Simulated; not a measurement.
# TiO2 (I4/m): bands and screening cutoff converge together

Can the band sum of G0W0 be converged at a fixed screening cutoff? A test on TiO2 (I4/m).

Calculated with an electronic-structure code; G0W0 on LDA, plane waves, PAW; PAW set soft_1.

## (1) The starting structure

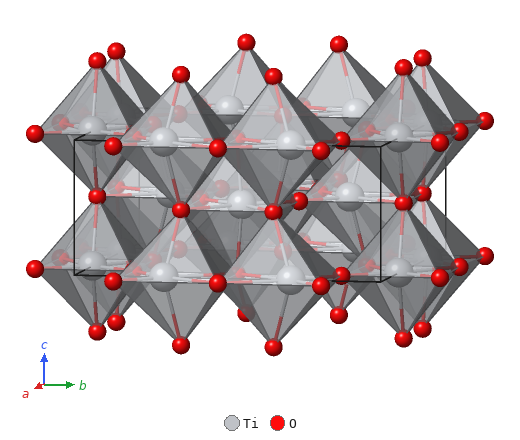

Start, viewed slightly off an axis; titanium light grey, oxygen red. This picture shows the conventional cell, with its axes. Some periodic images of atoms are drawn too.

The cell and positions are those that the Materials Project relaxed with its own functionals (PBE, PBE+U or r2SCAN), kept fixed. This is not the form that TiO2 usually takes at ambient conditions.

## (2) 114 empty bands, screening to 50 eV

Now the one-shot GW correction: screening in the RPA, then the self-energy of the levels asked for. This step takes PAW set soft_1 files.

The input, input.yaml:

```yaml
crystal:
  lattice:
    - [-4.3507577183, 4.3507577183, 1.8875555959]
    - [4.3507577183, -4.3507577183, 1.8875555959]
    - [4.3507577183, 4.3507577183, -1.8875555959]
  atoms:
    - { symbol: Ti, position: [0.2922817, 0.00285525, 0.29513695] }
    - { symbol: Ti, position: [0.00285525, 0.7077183, 0.71057354] }
    - { symbol: Ti, position: [0.99714475, 0.2922817, 0.28942646] }
    - { symbol: Ti, position: [0.7077183, 0.99714475, 0.70486305] }
    - { symbol: O, position: [0.49886382, 0.15078472, 0.64964854] }
    - { symbol: O, position: [0.16166201, 0.8403974, 0.00205942] }
    - { symbol: O, position: [0.15078471, 0.50113618, 0.65192089] }
    - { symbol: O, position: [0.15960259, 0.16166201, 0.32126461] }
    - { symbol: O, position: [0.8403974, 0.83833799, 0.67873539] }
    - { symbol: O, position: [0.84921528, 0.49886382, 0.34807911] }
    - { symbol: O, position: [0.83833799, 0.15960259, 0.99794058] }
    - { symbol: O, position: [0.50113618, 0.84921529, 0.35035146] }
kpoints:
  mp_grid: { grid: [4, 4, 4] }
hamiltonian:
  xc: lda
  pseudopotentials: { kind: paw, paw: { folder: soft_1 }, xc_functional: pbe }
scf:
  occupations: { method: fixed }
gw:
  n_empty_bands: 114
  ecut_chi: 50
  qp_bands: [v4, c4]
  qp_kpoints: band_edges
  screening: { model: contour_deformation }
```

Run with:

```console
$ dft run input.yaml --threads 2 --pin off --max-ram 92160MiB --backend cuda --events-out ev --progress --plain --runs-dir out --devices 1 --max-vram 13GiB
```

Numbers of over 12 decimals in the logs are rounded to 6 here.

The log of the run:

```text
GPUs: using 1 of 1 available (devices: 1).
Engine: dft, x86_64-unknown-linux-gnu
Pseudopotentials: kind: paw
Pseudopotential: Ti, paw, valence charge 12, recommended cutoff 420 eV (normal), soft_1/Ti.paw
Pseudopotential: O, paw, valence charge 6, recommended cutoff 420 eV (normal), soft_1/O.paw
Functional definition: SPW92
  exchange = slater_x
  correlation = pw_c
device memory: the entry about to start is reckoned to put 2.9 GiB on a device that reports 51.7 GiB free (of which the cap on the GPU budget leaves the run 13.0 GiB)
GPU FFT provider: cuFFT
GPU libraries: cuBLAS 13.8.2, cuFFT 12.4.0, cuSOLVER 12.3.4
Crystal: 12 atoms, lattice volume = 142.919 Å³
Basis set: ecut = 420 eV, 2795 PW (Γ)
Bands: 60, of which v1, the nominal top of the filled ones, is band 48 counted from 1 (47 counted from 0)
Symmetry: 8 space group operations
Space group: I4/m (ITA 87), of the structure as read, at distance tolerance 5.2e-5 Å
k-points: 14 of 64
Non-local potential: Ti, projectors of the file, l = 0: 3, l = 1: 2, l = 2: 3, l = 3: 1
Non-local potential: O, projectors of the file, l = 0: 2, l = 1: 2, l = 2: 1
PAW form: soft (Blöchl's): semilocal exchange-correlation on the pseudo side does not see the compensation charge
PAW frozen core: Ti, regenerated for the run's functional, and the local potential with it (the file was generated under x = pbe(κ = 0.804, μ = 0.219515), c = pbe(β = 0.066725))
PAW frozen core: O, regenerated for the run's functional, and the local potential with it (the file was generated under x = pbe(κ = 0.804, μ = 0.219515), c = pbe(β = 0.066725))
PAW one-centre angular grid: Ti, 590 points (default); XC on 64 Gauss nodes
PAW one-centre angular grid: O, 110 points (default); XC on 64 Gauss nodes
Initial density: superposition of atomic densities (chi_scale 0.1, normalization cell, long waves kept (reshape's long-wave potential 0.09 eV rms))
Initial wavefunctions: pseudopotential atomic-orbital guess
GPU buffer pool allocated for 91125 grid points (all kernels)
GPU transforms: local potential and band sums: pruned to the plane-wave sphere, on 45×45×45
Functional: x = slater, c = lda
SCF iter   1: F=—  HF=-14261.271789 eV  |F-HF|=—  |Δ(HF+E_count)|=         —  Δρ=5.03e-2  dr2=4.39e0  ethr=3.10e-3  ⟨swp⟩=3.2  Hψ=2533  notcnv=0  defer=114
preconditioner: auto → Resta (q_TF=auto, 2.553 Å⁻¹)  ε∞=7.6  [insulator: Δε(μ)=1.144 eV  Ē_g=9.644 eV  n_scr=44 (ndim 8)  ℏωp=24.8 eV  f_vac=0.049  ε∞_Penn≈7.6]
SCF iter   2: F=—  HF=-14260.657959 eV  |F-HF|=—  |Δ(HF+E_count)|=   6.14e-1  Δρ=2.97e-2  dr2=1.47e0  ethr=3.10e-3  ⟨swp⟩=2.7  Hψ=1386  notcnv=0  defer=117
SCF iter   3: F=—  HF=-14260.408634 eV  |F-HF|=—  |Δ(HF+E_count)|=   2.49e-1  Δρ=2.33e-2  dr2=9.65e-1  ethr=1.53e-3  ⟨swp⟩=2.0  Hψ=1222  notcnv=0  defer=100
SCF iter   4: F=—  HF=-14260.251636 eV  |F-HF|=—  |Δ(HF+E_count)|=   1.57e-1  Δρ=6.04e-3  dr2=8.17e-2  ethr=1.01e-3  ⟨swp⟩=2.2  Hψ=1137  notcnv=0  defer=134
SCF iter   5: F=—  HF=-14260.247741 eV  |F-HF|=—  |Δ(HF+E_count)|=   3.90e-3  Δρ=5.88e-3  dr2=5.91e-2  ethr=8.51e-5  ⟨swp⟩=2.0  Hψ=1228  notcnv=0  defer=127
SCF iter   6: F=—  HF=-14260.242239 eV  |F-HF|=—  |Δ(HF+E_count)|=   5.50e-3  Δρ=1.59e-3  dr2=6.04e-3  ethr=6.15e-5  ⟨swp⟩=2.0  Hψ=1130  notcnv=0  defer=136
SCF iter   7: F=—  HF=-14260.244179 eV  |F-HF|=—  |Δ(HF+E_count)|=   1.94e-3  Δρ=4.94e-4  dr2=4.54e-4  ethr=6.29e-6  ⟨swp⟩=2.0  Hψ=1101  notcnv=0  defer=136
SCF iter   8: F=—  HF=-14260.244525 eV  |F-HF|=—  |Δ(HF+E_count)|=   3.46e-4  Δρ=2.22e-4  dr2=8.83e-5  ethr=4.73e-7  ⟨swp⟩=2.0  Hψ=1150  notcnv=0  defer=81
SCF iter   9: F=—  HF=-14260.244539 eV  |F-HF|=—  |Δ(HF+E_count)|=   1.34e-5  Δρ=3.81e-5  dr2=2.10e-6  ethr=9.20e-8  ⟨swp⟩=2.0  Hψ=1159  notcnv=0  defer=78
SCF iter  10: F=—  HF=-14260.244539 eV  |F-HF|=—  |Δ(HF+E_count)|=   3.37e-7  Δρ=1.20e-5  dr2=1.92e-7  ethr=2.19e-9  ⟨swp⟩=2.0  Hψ=1378  notcnv=0  defer=78
[...]
k-point 2: bands = [... 44 lower, 5.1951, 5.4128, 5.4469, 5.6951, 8.5795, 8.8380, 9.0492, 9.6062, ... 8 higher]
  k-point 13: bands = [... 44 lower, 5.1375, 5.2127, 5.2127, 6.3729, 9.1695, 9.1695, 9.2207, 9.4164, ... 8 higher]
--- G₀W₀: contour deformation, 6 samples at zero and on the imaginary axis and 1 off it, 64 q-points, 114 empty bands' worth ---
  eigenvalues of the whole cell's RPA ε∞ on this k-mesh (on a slab, of 1 + 4πα/V) = 6.2807, 6.2807, 6.3068; static W/v taken at q = 0 is 0.158865
  bands read: the sum over 162 bands ends inside a degenerate multiplet in 2 slots, whose members it reads at an even weight; the widest, k=8: bands 162 to 163 (counted from 1) at 1/2 each
  gw.qp_kpoints: band_edges: 14 of 14 stored k-points solved, in 1 pass; an edge of the gap read off the rows below is read off those points alone
  `?` marks the rows in doubt; gw_qp.tsv's column doubts and the gw_qp event give each row's grounds
    ik  band        ε_KS         Σx   Σc(E_QP)       V_xc       Z   E_QP_lin       E_QP  E_QP is
     0    45      5.4350   -25.7513     4.8847   -21.0295  0.7268     5.5974     5.5979  root
     0    46      5.4350   -25.7513     4.8847   -21.0295  0.7268     5.5974     5.5979  root
     0    47      5.4396   -25.6655     4.8417   -20.9715  0.7314     5.5869     5.5873  root
     0    48      5.6661   -25.1664     4.8828   -20.3567  0.7188     5.7390     5.7392  root
     0    49      7.8988   -12.6245    -5.8110   -20.5081  0.7490    10.0659     9.9713  root
     0    50      9.3432   -14.1253    -6.1192   -22.3172  0.7248    11.5411    11.4159  root ?
     0    51      9.3432   -14.1253    -6.1192   -22.3172  0.7248    11.5411    11.4159  root ?
     0    52      9.4066   -14.1387    -6.5739   -22.8960  0.7211    11.7478    11.5900  root ?
     1    45      5.2082   -26.5046     4.9150   -21.8016  0.7335     5.4195     5.4203  root
     1    46      5.3909   -25.4531     4.7631   -20.8570  0.7277     5.5574     5.5579  root
     1    47      5.4611   -25.7189     4.8398   -21.0519  0.7274     5.6334     5.6339  root
     1    48      5.7369   -25.3430     4.8547   -20.5872  0.7196     5.8356     5.8359  root
     1    49      8.1397   -12.8597    -5.8499   -20.7832  0.7451    10.3118    10.2133  root
     1    50      9.1749   -13.7902    -6.3440   -22.2983  0.7281    11.4795    11.3390  root ?
     1    51      9.1974   -13.9207    -6.1742   -22.1847  0.7265    11.4134    11.2872  root ?
     1    52      9.4540   -13.9516    -6.4351   -22.5016  0.7208    11.7093    11.5689  root ?
     2    45      5.1951   -26.4598     4.8451   -21.8532  0.7331     5.4326     5.4336  root
     2    46      5.4128   -25.1362     4.6599   -20.6460  0.7230     5.5819     5.5824  root
     2    47      5.4469   -25.8290     4.8765   -21.1280  0.7270     5.6218     5.6224  root
     2    48      5.6951   -25.1584     4.7782   -20.4952  0.7175     5.8098     5.8101  root
[...]
2    50      8.8380   -13.4476    -6.4271   -22.0334  0.7298    11.1344    10.9967  root ?
     2    51      9.0492   -13.5090    -6.3028   -21.9668  0.7310    11.3384    11.2042  root ?
     2    52      9.6062   -13.6715    -6.9431   -22.7899  0.7148    11.9502    11.7815  root ?
[...]
3    49      9.0372   -14.1410    -5.8614   -22.0669  0.7298    11.2171    11.1017  root ?
     3    50      9.2494   -13.9473    -6.2806   -22.3717  0.7273    11.5293    11.3932  root ?
     3    51      9.3400   -14.0502    -6.2946   -22.4738  0.7256    11.6038    11.4689  root ?
     3    52      9.3712   -14.0070    -6.3501   -22.4859  0.7249    11.6364    11.4999  root ?
[...]
4    49      8.9834   -13.6120    -6.2474   -22.0102  0.7316    11.2654    11.1341  root ?
[...]
12    48      6.1241   -25.5070     4.6836   -20.9807  0.7240     6.2809     6.2813  root
[...]
12    52      9.5576   -13.6540    -6.9790   -22.8179  0.7148    11.9148    11.7425  root ?
    13    45      5.1375   -26.5439     4.6827   -22.1912  0.7356     5.4658     5.4676  root
    13    46      5.2127   -25.2073     5.0574   -20.2174  0.7208     5.2801     5.2803  root
    13    47      5.2127   -25.2073     5.0574   -20.2174  0.7208     5.2801     5.2803  root
    13    48      6.3729   -25.8163     4.7245   -21.2578  0.7261     6.5384     6.5388  root
    13    49      9.1695   -13.2723    -6.6483   -22.0760  0.7246    11.4713    11.3249  root ?
    13    50      9.1695   -13.2723    -6.6483   -22.0760  0.7246    11.4713    11.3249  root ?
    13    51      9.2207   -13.7300    -5.8804   -21.6540  0.7327    11.3764    11.2643  root ?
    13    52      9.4164   -13.6432    -7.0865   -22.9470  0.7150    11.8188    11.6338  root ?
[key lines of the parts left out:]
SCF converged after 11 iterations
Free energy (F): -14260.244539 eV
Fermi energy:    6.372895 eV
```

Elapsed: 16 s, on 1 × NVIDIA H100 80GB HBM3 (shared by 6 runs) with 2 threads of AMD EPYC 7R13 (Zen 3), shared host; peak memory 1.2 GiB; 20 s of CPU time.

In the SCF lines HF is the Harris–Foulkes energy and dr2 the Hartree energy of the density residual, in eV; the loop may stop once dr2 is under the threshold and the program's other checks hold. Hψ counts applications of the Hamiltonian.

Numbers from this step:

```
bands summed                                 : 162
RPA ε∞ on this mesh (eigenvalues)            : 6.281, 6.281, 6.307
plane waves in the screening matrix          : 111
q-points in the mesh                         : 64
G0W0 gap on the mesh                         : 3.432 eV
k of the valence top                         : -0.5, -0.5, -0.5
k of the conduction bottom                   : 0, 0, 0
starting gap on the mesh                     : 1.526 eV
Z at the valence top                         : 0.7261
Z at the conduction bottom                   : 0.7490
least direct G0W0 gap on the computed points : 4.232 eV
```

The gap on the mesh goes from 1.53 eV to 3.43 eV, a correction of +1.91 eV. Between the two edge states, bare exchange in place of the xc potential would open the gap by 12.44 eV, and correlation takes back 10.54 eV.

## (3) 596 empty bands, screening to 50 eV

Edit input.yaml of step 2 so:

```diff
@@ -26,3 +26,3 @@
 gw:
-  n_empty_bands: 114
+  n_empty_bands: 596
   ecut_chi: 50
```

The log of the run:

```text
GPUs: using 1 of 1 available (devices: 1).
[...]
GPU FFT provider: cuFFT
GPU libraries: cuBLAS 13.8.2, cuFFT 12.4.0, cuSOLVER 12.3.4
Crystal: 12 atoms, lattice volume = 142.919 Å³
Basis set: ecut = 420 eV, 2795 PW (Γ)
Bands: 60, of which v1, the nominal top of the filled ones, is band 48 counted from 1 (47 counted from 0)
Symmetry: 8 space group operations
[...]
k-points: 14 of 64
[...]
13    48      6.3729   -25.8163     4.5053   -21.2578  0.7271     6.3197     6.3197  root
    13    49      9.1695   -13.2723    -6.9449   -22.0760  0.7259    11.1210    11.0283  root
    13    50      9.1695   -13.2723    -6.9449   -22.0760  0.7259    11.1210    11.0283  root
    13    51      9.2207   -13.7300    -6.1812   -21.6540  0.7338    11.0359    10.9634  root
    13    52      9.4164   -13.6432    -7.3663   -22.9470  0.7165    11.4669    11.3540  root ?
[key lines of the parts left out:]
SCF converged after 11 iterations
Free energy (F): -14260.244539 eV
Fermi energy:    6.372895 eV
```

The job ended after 85 s (1 × NVIDIA H100 80GB HBM3 (shared by 6 runs) with 2 threads; peak memory 1.9 GiB).

Numbers from this step:

| Item | Value |
| --- | --- |
| bands summed | 644 |
| RPA ε∞ on this mesh (eigenvalues) | 6.299, 6.299, 6.322 |
| plane waves in the screening matrix | 111 |
| G0W0 gap on the mesh | 3.335 eV |
| k of the valence top | -0.5, -0.5, -0.5 |
| k of the conduction bottom | 0, 0, 0 |
| starting gap on the mesh | 1.526 eV |
| least direct G0W0 gap on the computed points | 4.125 eV |

Against the run with 4×4×4 mesh, 114 empty bands, screening to 50 eV, PAW set soft_1 files, the gap moves by −0.10 eV.

## (4) 324 empty bands, screening to 100 eV

Bands and screening cutoff are moved together, since each hides the error of the other.

Edit input.yaml of step 3 so:

```diff
@@ -26,4 +26,4 @@
 gw:
-  n_empty_bands: 596
-  ecut_chi: 50
+  n_empty_bands: 324
+  ecut_chi: 100
   qp_bands: [v4, c4]
```

The log of the run:

```text
GPUs: using 1 of 1 available (devices: 1).
[...]
GPU FFT provider: cuFFT
GPU libraries: cuBLAS 13.8.2, cuFFT 12.4.0, cuSOLVER 12.3.4
Crystal: 12 atoms, lattice volume = 142.919 Å³
Basis set: ecut = 420 eV, 2795 PW (Γ)
Bands: 60, of which v1, the nominal top of the filled ones, is band 48 counted from 1 (47 counted from 0)
Symmetry: 8 space group operations
[...]
k-points: 14 of 64
[...]
0    52      9.4066   -14.1387    -7.0200   -22.8960  0.7144    11.2245    11.1440  root
[...]
13    49      9.1695   -13.2723    -7.0895   -22.0760  0.7181    10.9611    10.8837  root
    13    50      9.1695   -13.2723    -7.0895   -22.0760  0.7181    10.9611    10.8837  root
    13    51      9.2207   -13.7300    -6.2989   -21.6540  0.7264    10.9080    10.8457  root
    13    52      9.4164   -13.6432    -7.5331   -22.9470  0.7087    11.2791    11.1872  root
[key lines of the parts left out:]
SCF converged after 11 iterations
Free energy (F): -14260.244539 eV
Fermi energy:    6.372895 eV
```

Elapsed: 33 s, on 1 × NVIDIA H100 80GB HBM3 (shared by 6 runs) with 2 threads; peak memory 1.6 GiB; 52 s of CPU time.

The G0W0 gap on the mesh is 3.220 eV.

## (5) 1686 empty bands, screening to 100 eV

Edit input.yaml of step 4 so:

```diff
@@ -26,3 +26,3 @@
 gw:
-  n_empty_bands: 324
+  n_empty_bands: 1686
   ecut_chi: 100
```

The log of the run:

```text
GPUs: using 1 of 1 available (devices: 1).
[...]
GPU FFT provider: cuFFT
GPU libraries: cuBLAS 13.8.2, cuFFT 12.4.0, cuSOLVER 12.3.4
Crystal: 12 atoms, lattice volume = 142.919 Å³
Basis set: ecut = 420 eV, 2795 PW (Γ)
Bands: 60, of which v1, the nominal top of the filled ones, is band 48 counted from 1 (47 counted from 0)
Symmetry: 8 space group operations
[...]
k-points: 14 of 64
[...]
0    52      9.4066   -14.1387    -7.2211   -22.8960  0.7143    11.0025    10.9428  root
[...]
13    49      9.1695   -13.2723    -7.2891   -22.0760  0.7181    10.7418    10.6841  root
    13    50      9.1695   -13.2723    -7.2891   -22.0760  0.7181    10.7418    10.6841  root
    13    51      9.2207   -13.7300    -6.4953   -21.6540  0.7263    10.6954    10.6494  root
    13    52      9.4164   -13.6432    -7.7354   -22.9470  0.7085    11.0534    10.9848  root
[key lines of the parts left out:]
SCF converged after 11 iterations
Free energy (F): -14260.244539 eV
Fermi energy:    6.372895 eV
```

It took 4.5 min on 1 × NVIDIA H100 80GB HBM3 (shared by 6 runs) with 2 threads; peak memory 4.6 GiB; 7.7 min of CPU time.

The G0W0 gap on the mesh is 3.184 eV.

## (6) 114 empty bands, screening to 150 eV

Edit input.yaml of step 5 so:

```diff
@@ -26,4 +26,4 @@
 gw:
-  n_empty_bands: 1686
-  ecut_chi: 100
+  n_empty_bands: 114
+  ecut_chi: 150
   qp_bands: [v4, c4]
```

The log of the run:

```text
GPUs: using 1 of 1 available (devices: 1).
[...]
GPU FFT provider: cuFFT
GPU libraries: cuBLAS 13.8.2, cuFFT 12.4.0, cuSOLVER 12.3.4
Crystal: 12 atoms, lattice volume = 142.919 Å³
Basis set: ecut = 420 eV, 2795 PW (Γ)
Bands: 60, of which v1, the nominal top of the filled ones, is band 48 counted from 1 (47 counted from 0)
Symmetry: 8 space group operations
[...]
k-points: 14 of 64
[...]
13    48      6.3729   -25.8163     4.8435   -21.2578  0.7124     6.6565     6.6578  root
    13    49      9.1695   -13.2723    -6.6925   -22.0760  0.7147    11.4211    11.2807  root ?
    13    50      9.1695   -13.2723    -6.6925   -22.0760  0.7147    11.4211    11.2807  root ?
    13    51      9.2207   -13.7300    -5.8999   -21.6540  0.7233    11.3577    11.2447  root ?
    13    52      9.4164   -13.6432    -7.1423   -22.9470  0.7048    11.7459    11.5779  root ?
[key lines of the parts left out:]
SCF converged after 11 iterations
Free energy (F): -14260.244539 eV
Fermi energy:    6.372895 eV
```

It took 28 s on 1 × NVIDIA H100 80GB HBM3 (shared by 6 runs) with 2 threads; peak memory 1.8 GiB; 41 s of CPU time.

The G0W0 gap on the mesh is 3.310 eV.

## (7) 596 empty bands, screening to 150 eV

Edit input.yaml of step 6 so:

```diff
@@ -26,3 +26,3 @@
 gw:
-  n_empty_bands: 114
+  n_empty_bands: 596
   ecut_chi: 150
```

The log of the run:

```text
GPUs: using 1 of 1 available (devices: 1).
[...]
GPU FFT provider: cuFFT
GPU libraries: cuBLAS 13.8.2, cuFFT 12.4.0, cuSOLVER 12.3.4
Crystal: 12 atoms, lattice volume = 142.919 Å³
Basis set: ecut = 420 eV, 2795 PW (Γ)
Bands: 60, of which v1, the nominal top of the filled ones, is band 48 counted from 1 (47 counted from 0)
Symmetry: 8 space group operations
[...]
k-points: 14 of 64
[...]
0    52      9.4066   -14.1387    -7.2102   -22.8960  0.7115    11.0159    10.9537  root
[...]
13    49      9.1695   -13.2723    -7.2787   -22.0760  0.7152    10.7541    10.6946  root
    13    50      9.1695   -13.2723    -7.2787   -22.0760  0.7152    10.7541    10.6946  root
    13    51      9.2207   -13.7300    -6.4839   -21.6540  0.7237    10.7082    10.6607  root
    13    52      9.4164   -13.6432    -7.7274   -22.9470  0.7056    11.0637    10.9928  root
[key lines of the parts left out:]
SCF converged after 11 iterations
Free energy (F): -14260.244539 eV
Fermi energy:    6.372895 eV
```

It took 51 s on 1 × NVIDIA H100 80GB HBM3 (shared by 6 runs) with 2 threads; peak memory 2.4 GiB.

The G0W0 gap on the mesh is 3.237 eV.

[end of part 1 of 2]

[Paths, hosts, dates, memory and timing lines, banners, echoed tables and standing remarks are left out of the program output.]

[Logs are printed without paths, hosts, clocks, repeated set-up lines and the standing remarks that a program may print on its own settings, such as how far it seeks lower states.]

[Runs of the session that timed out or met a known fault of the program may be left out.]

[Cells called generated may have been cut or substituted from an entry of the Crystallography Open Database or the Materials Project.]

[Hosts, paths, dates, database ids (printed as entryN), source tags and the programs' standing remarks are cut or masked in the printed files.]
